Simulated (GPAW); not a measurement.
**C K-edge XANES of YCoC (P4_2/mmc)**

What does one-electron theory with a core hole give for the C K edge of YCoC (P4_2/mmc)?

Method: X-ray absorption from dipole matrix elements to empty bands, plane-wave PAW LDA, in GPAW 26.7.0.

## Step 1: The structure

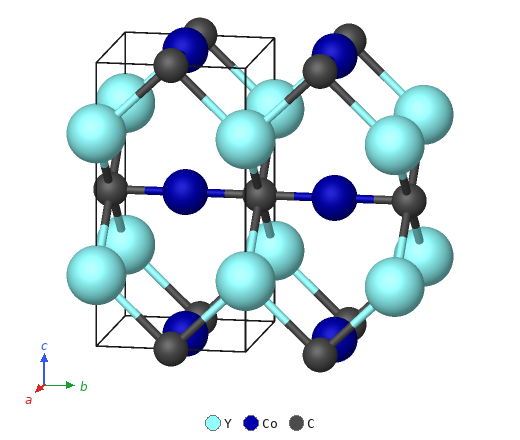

Start, viewed slightly off an axis; yttrium light teal, cobalt blue, carbon dark grey. 1×2×1 cells are drawn. Some periodic images of atoms are drawn too.

Structure file:

```cif
data_structure
_symmetry_space_group_name_H-M 'P4_2/mmc'
_symmetry_Int_Tables_number 131
_cell_length_a 3.6271
_cell_length_b 3.6271
_cell_length_c 6.9147
_cell_angle_alpha 90.000
_cell_angle_beta 90.000
_cell_angle_gamma 90.000
_cell_volume 90.97
loop_
_atom_site_label
_atom_site_type_symbol
_atom_site_symmetry_multiplicity
_atom_site_Wyckoff_symbol
_atom_site_fract_x
_atom_site_fract_y
_atom_site_fract_z
_atom_site_occupancy
Y1 Y 2 e 0.00000 0.00000 0.25000 1
Co1 Co 2 b 0.50000 0.50000 0.50000 1
C1 C 2 c 0.00000 0.50000 0.00000 1
```

## Step 2: Ground state of the crystal

The ground state comes first: it tells whether the system has a gap, which decides how the excited electron is treated.

scf.py reads:

```python
import numpy as np
from ase import Atoms
from ase.parallel import parprint, paropen
from gpaw import GPAW, PW, FermiDirac, Mixer, MixerDif, setup_paths
from gpaw.test import gen
setup_paths.insert(0, '.')
gen('C', name='nch1s', xcname='LDA', corehole=(1, 0, 0), write_xml=True)
from gpaw.mpi import world
world.barrier()

atoms = Atoms('Y2Co2C2',
    cell=[[3.627138, 0, 0],
     [0, 3.627138, 0],
     [0, 0, 6.91468143]],
    scaled_positions=[[0, 0, 0.25],
     [0, 0, 0.75],
     [0.5, 0.5, 0.5],
     [0.5, 0.5, 0],
     [0, 0.5, 0],
     [0.5, 0, 0.5]],
    magmoms=[0.0, 0.0, 3.0, 3.0, 0.0, 0.0],
    pbc=True)
atoms.calc = calc = GPAW(legacy_gpaw=True, mode=PW(430, force_complex_dtype=True), xc='LDA', setups={4: 'nch1s'},
    kpts={'size': (5, 5, 3), 'gamma': True}, occupations=FermiDirac(0.05),
    charge=0, mixer=MixerDif(0.05, 8, 50), maxiter=150,
    convergence={'density': 0.0001, 'eigenstates': 1e-6}, txt='scf.txt')
energy = atoms.get_potential_energy() + calc.get_reference_energy()
ef = calc.get_fermi_level()
out = dict(energy=energy, fermi=ef, forces=atoms.get_forces().tolist(), magmoms=atoms.get_magnetic_moments().tolist())
parprint(f'all-electron energy {energy:.4f} eV, Fermi level {ef:.4f} eV')
ev = np.array([[calc.get_eigenvalues(k, s) for k in range(len(calc.get_ibz_k_points()))] for s in range(calc.get_number_of_spins())])
out['homo'], out['lumo'], out['counts'] = ev[ev < ef].max(), ev[ev > ef].min(), sorted(set((ev < ef).sum((0, 2)).tolist()))
out['filled'] = (ev[:, 0] < ef).sum(1).tolist()
import json
with paropen('out.json', 'w') as f:
    json.dump(out, f)
```

Started as:

```console
$ OMP_NUM_THREADS=1 mpirun -n 2 gpaw python scf.py
```

Numbers of over 12 decimals in the logs are rounded to 6 here.

The log of the run:

```text
Input parameters:
  convergence: {density: 0.0001,
                eigenstates: 1e-06}
  kpts: {gamma: True,
         size: (5, 5, 3)}
  maxiter: 150
  mixer: {backend: pulay,
          beta: 0.05,
          method: difference,
          nmaxold: 8,
          weight: 50}
  mode: {ecut: 430.0,
         force_complex_dtype: True,
         name: pw}
  occupations: {fixmagmom: False,
                name: fermi-dirac,
                width: 0.05}
  setups: {4: nch1s}

Initialize ...

[... PAW data sets ...]

Reference energy: -261689.911339  # eV

Spin-polarized calculation.
Initial magnetic moment: 6.000000

[... convergence settings ...]
Symmetries present (total): 8
  [... symmetry matrices ...]

75 k-points: 5 x 5 x 3 Monkhorst-Pack grid
18 k-points in the irreducible part of the Brillouin zone
       k-points in crystal coordinates                weights
   0:     0.00000000    0.00000000    0.00000000          1/75
   1:     0.00000000    0.00000000    0.33333333          2/75
   2:     0.00000000    0.20000000    0.00000000          2/75
   3:     0.00000000    0.20000000    0.33333333          4/75
   4:     0.00000000    0.40000000    0.00000000          2/75
   5:     0.00000000    0.40000000    0.33333333          4/75
   6:     0.20000000    0.00000000    0.00000000          2/75
   7:     0.20000000    0.00000000    0.33333333          4/75
   8:     0.20000000    0.20000000    0.00000000          4/75
   9:     0.20000000    0.20000000    0.33333333          8/75
          ...
  17:     0.40000000    0.40000000    0.33333333          8/75

Wave functions: Plane wave expansion
  Cutoff energy: 430.000 eV
  Number of coefficients (min, max): 1834, 1854
  Pulay-stress correction: 0.000000 eV/Ang^3 (de/decut=0.000000)
  Using FFTW library
  Wavefunction extrapolation:
    Improved wavefunction reuse through dual PAW basis

Occupation numbers: Fermi-Dirac:
  width: 0.0500  # eV

Eigensolver
   Davidson(niter=2)

Densities:
  Coarse grid: 18*18*35 grid
  Fine grid: 36*36*70 grid
  Total Charge: 0.000000

Density mixing:
  Method: difference
  Backend: pulay
  Linear mixing parameter: 0.05
  old densities: 8
  Width of damping distribution: 1.1
  Damping of long wavelength oscillations: 50

[... Hamiltonian set-up ...]
Number of atoms: 6
Number of atomic orbitals: 52
Number of bands in calculation: 37
Number of valence electrons: 48
Bands to converge: occupied

... initialized

Initializing position-dependent things.

Density initialized from atomic densities
Creating initial wave functions:
  37 bands from LCAO basis set

Positions:
   0 Y      0.000000    0.000000    1.728670    ( 0.0000,  0.0000,  0.0000)
   1 Y      0.000000    0.000000    5.186011    ( 0.0000,  0.0000,  0.0000)
   2 Co     1.813569    1.813569    3.457341    ( 0.0000,  0.0000,  3.0000)
   3 Co     1.813569    1.813569    0.000000    ( 0.0000,  0.0000,  3.0000)
   4 C      0.000000    1.813569    0.000000    ( 0.0000,  0.0000,  0.0000)
   5 C      1.813569    0.000000    3.457341    ( 0.0000,  0.0000,  0.0000)

Unit cell:
           periodic     x           y           z      points  spacing
  1. axis:    yes    3.627138    0.000000    0.000000    18     0.2015
  2. axis:    yes    0.000000    3.627138    0.000000    18     0.2015
  3. axis:    yes    0.000000    0.000000    6.914681    35     0.1976

  Lengths:   3.627138   3.627138   6.914681
  Angles:   90.000000  90.000000  90.000000

Effective grid spacing dv^(1/3) = 0.2002

iter:   1   -53.987701                   +6.0165
iter:   2   -53.313210   -0.81  -0.99    +4.5330
iter:   3   -51.787354   -0.81  -1.08    +2.1710
iter:   4   -51.269505   -0.76  -1.31    +1.1319
iter:   5   -51.229337   -2.24  -1.55    +1.3538
iter:   6   -51.135213   -1.98  -1.58    +1.3301
iter:   7   -51.214860   -1.75  -1.83    +1.2303
iter:   8   -51.149059   -2.09  -1.82    +1.2222
iter:   9   -51.167148   -2.78  -2.12    +1.2205
iter:  10   -51.128819   -2.49  -2.01    +1.2012
iter:  11   -51.113506   -3.20  -2.24    +1.2094
iter:  12   -51.113662c  -3.96  -2.82    +1.2058
iter:  13   -51.114220c  -4.36  -2.98    +1.1802
iter:  14   -51.114841c  -4.39  -3.10    +1.1468
iter:  15   -51.115118c  -4.63  -3.31    +1.1197
iter:  16   -51.115127c  -4.64  -3.17    +1.0856
iter:  17   -51.115070c  -5.36  -3.08    +1.0776
iter:  18   -51.114754c  -5.25  -3.07    +1.0715
[...]
iter:  29   -51.114638c  -5.87  -3.57    +1.0865
iter:  30   -51.114711c  -5.83  -3.63    +1.0910
iter:  31   -51.114758c  -5.59  -3.65    +1.0925
iter:  32   -51.114800c  -6.05c -3.64    +1.0941
iter:  33   -51.114777c  -6.46c -3.55    +1.0938
iter:  34   -51.114760c  -6.36c -3.64    +1.0962
iter:  35   -51.114759c  -6.09c -3.68    +1.0978
iter:  36   -51.114738c  -6.19c -3.83    +1.0977
iter:  37   -51.114765c  -6.25c -3.89    +1.0994
iter:  38   -51.114755c  -6.73c -3.77    +1.0990
iter:  39   -51.114737c  -6.14c -3.86    +1.0994
iter:  40   -51.114743c  -6.61c -4.13c   +1.0996

Converged after 40 iterations.

Dipole moment: (0.000000, 0.000000, 0.000000) |e|*Ang

Total magnetic moment: (0.000000, 0.000000, 1.099626)
Local magnetic moments:
   0 Y  ( 0.000000,  0.000000, -0.005396)
   1 Y  ( 0.000000,  0.000000, -0.005396)
   2 Co ( 0.000000,  0.000000,  0.529465)
   3 Co ( 0.000000,  0.000000,  0.516875)
   4 C  ( 0.000000,  0.000000,  0.010148)
   5 C  ( 0.000000,  0.000000,  0.010024)

Energy contributions relative to reference atoms: (reference = -261689.911339)

Kinetic:        +27.127855
Potential:      -26.456711
External:        +0.000000
XC:             -51.839495
Entropy (-ST):   -0.044685
Local:           +0.075951
SIC:             +0.000000
--------------------------
Free energy:    -51.137086
Extrapolated:   -51.114743

Spin contamination: 0.084448 electrons
Showing only first 2 kpts
                      Up                     Down
 Kpt  Band  Eigenvalues  Occupancy  Eigenvalues  Occupancy
  0    22      6.81529    1.00000      6.86818    1.00000
  0    23      6.84999    1.00000      7.21711    0.99999
  0    24      6.86081    1.00000      7.21937    0.99999
  0    25      7.08322    1.00000      7.69650    0.83075

  1    22      6.53595    1.00000      6.64658    1.00000
  1    23      6.84521    1.00000      7.21054    0.99999
  1    24      6.85602    1.00000      7.21279    0.99999
  1    25      6.92289    1.00000      7.38595    0.99959

Fermi level: 7.77605

No gap
No difference between direct/indirect transitions

Forces in eV/Ang:
  0 Y     0.00000    0.00000   -0.00290
  1 Y     0.00000    0.00000    0.00290
  2 Co    0.00000    0.00000    0.00000
  3 Co    0.00000    0.00000    0.00000
  4 C    -0.00000    0.00000    0.00000
  5 C    -0.00000    0.00000    0.00000
Scalar-relativistic atomic LDA calculation for C (Carbon, Z=6)
Core hole in 1s state (1s occupation: 2.0)
300 radial gridpoints.
|------------------------------------------------|
|------------------------------------------------|
[... the atom generator's iteration count ...]

Energy contributions:
-------------------------
Kinetic:      +37.233774
XC:            -4.729621
Potential:    -69.944456
-------------------------
Total:        -37.440303

state      eigenvalue         ekin         rmax
-----------------------------------------------
1s^2.0 :    -9.951671    15.733548        0.175
2s^2.0 :    -0.501207     1.649369        1.216
2p^2.0 :    -0.198967     1.233970        1.191
-----------------------------------------------
(units: Bohr and Hartree)

Generating PAW setup
Kinetic energy of the core from tauc = 31.481335
Cutoffs:
rc(s)=1.200
rc(p)=1.200
rc(d)=1.200
rc(vbar)=1.080
rc(comp)=1.200
rc(nct)=1.200

Kinetic energy of the core states: 31.467096
Charge: 0.0
Core electrons: 2.0
Valence electrons: 4.0
Pseudo-core charge: 0.032813
Shape function alpha=6.944
Pseudo-electron charge 4.032078
state    eigenvalue         norm
--------------------------------
2s(2) :    -0.501207     1.045313
*s    :     0.498793
2p(2) :    -0.198967     0.954320
*p    :     0.801033
*d    :     0.000000
--------------------------------

Diagonalizing with gridspacing h=0.050

state   all-electron     PAW
-------------------------------
2s:      -0.501207    -0.501829
2p:      -0.198967    -0.199729
*d:                    0.045938
*f:                    0.074849
-------------------------------
all-electron energy -261741.0261 eV, Fermi level 7.7761 eV
```

Run time: 62 s. Hardware: 2 MPI ranks of Arm Neoverse V2, shared host; peak memory 0.27 GiB; 2.1 min of CPU time.

The mesh shows no gap, so the system is treated as a metal and the core electron is put at the Fermi level (neutral cell).

Site moments (μB): -0.01, -0.01, 0.53, 0.52, 0.01, 0.01.

## Step 3: Reference energy of the supercell

The photon energy needs a difference of total energies, so the cell and mesh of the coming hole run are first run without a hole.

Changes to scf.py since step 2:

```diff
@@ -10,16 +10,22 @@
 
-atoms = Atoms('Y2Co2C2',
-    cell=[[3.627138, 0, 0],
-     [0, 3.627138, 0],
-     [0, 0, 6.91468143]],
-    scaled_positions=[[0, 0, 0.25],
-     [0, 0, 0.75],
-     [0.5, 0.5, 0.5],
-     [0.5, 0.5, 0],
+atoms = Atoms('Y4Co4C4',
+    cell=[[-3.627138, 3.627138, 0],
+     [-3.627138, -3.627138, 0],
+     [3.627138, 0, 6.91468143]],
+    scaled_positions=[[0.125, 0.125, 0.25],
+     [0.625, 0.625, 0.25],
+     [0.375, 0.375, 0.75],
+     [0.875, 0.875, 0.75],
+     [0.25, 0.75, 0.5],
+     [0.75, 0.25, 0.5],
      [0, 0.5, 0],
-     [0.5, 0, 0.5]],
-    magmoms=[0.0, 0.0, 3.0, 3.0, 0.0, 0.0],
+     [0.5, 0, 0],
+     [0.25, 0.75, 0],
+     [0.75, 0.25, 0],
+     [0, 0, 0.5],
+     [0.5, 0.5, 0.5]],
+    magmoms=[0.0, 0.0, 0.0, 0.0, 3.0, 3.0, 3.0, 3.0, 0.0, 0.0, 0.0, 0.0],
     pbc=True)
-atoms.calc = calc = GPAW(legacy_gpaw=True, mode=PW(430, force_complex_dtype=True), xc='LDA', setups={4: 'nch1s'},
-    kpts={'size': (5, 5, 3), 'gamma': True}, occupations=FermiDirac(0.05),
+atoms.calc = calc = GPAW(legacy_gpaw=True, mode=PW(430, force_complex_dtype=True), xc='LDA', setups={8: 'nch1s'},
+    kpts={'size': (4, 4, 4), 'gamma': True}, occupations=FermiDirac(0.1),
     charge=0, mixer=MixerDif(0.05, 8, 50), maxiter=150,
```

The log of the run:

```text
Input parameters:
  convergence: {density: 0.0001,
                eigenstates: 1e-06}
  kpts: {gamma: True,
         size: (4, 4, 4)}
  maxiter: 150
  mixer: {backend: pulay,
          beta: 0.05,
          method: difference,
          nmaxold: 8,
          weight: 50}
  mode: {ecut: 430.0,
         force_complex_dtype: True,
         name: pw}
  occupations: {fixmagmom: False,
                name: fermi-dirac,
[...]
<dir> UserWarning: Initial realspace grid (25,25,40) inconsistent with symmetries.
  warnings.warn(
<dir> UserWarning: Using symmetrized grid: (40,40,40).

  warnings.warn('Using symmetrized grid: ({},{},{}).\n'.format(*N_c))
<dir> UserWarning: Initial realspace grid (25,25,40) inconsistent with symmetries.
  warnings.warn(
<dir> UserWarning: Using symmetrized grid: (40,40,40).

  warnings.warn('Using symmetrized grid: ({},{},{}).\n'.format(*N_c))
all-electron energy -523482.1595 eV, Fermi level 7.8127 eV
[key lines of the parts left out:]
Converged after 44 iterations.
Dipole moment: (0.000000, -0.000004, -0.000000) |e|*Ang
Free energy:   -102.487026
Fermi level: 7.81267
```

Elapsed: 8.3 min, on 2 MPI ranks; peak memory 0.74 GiB.

Reference energy: -523482.160 eV with the cores included.

[end of part 1 of 2]

[Banner, clock and machine lines of the logs are left out without a mark of their own.]

[Logs are printed without paths, hosts, clocks, repeated set-up lines and the standing remarks that a program may print on its own settings, such as how far it seeks lower states.]

[Hosts, paths, dates, database ids (printed as entryN), source tags and the programs' standing remarks are cut or masked in the printed files.]

[Lists of maxima count a maximum above −3 eV only where it reaches 4 % of the highest in the window and stands out from its surroundings by 2 % of it (1.5 % where it reaches 55 %); shoulders and weaker maxima are passed over, and of the rest the first, up to two pre-edge ones and the few strongest are named.]
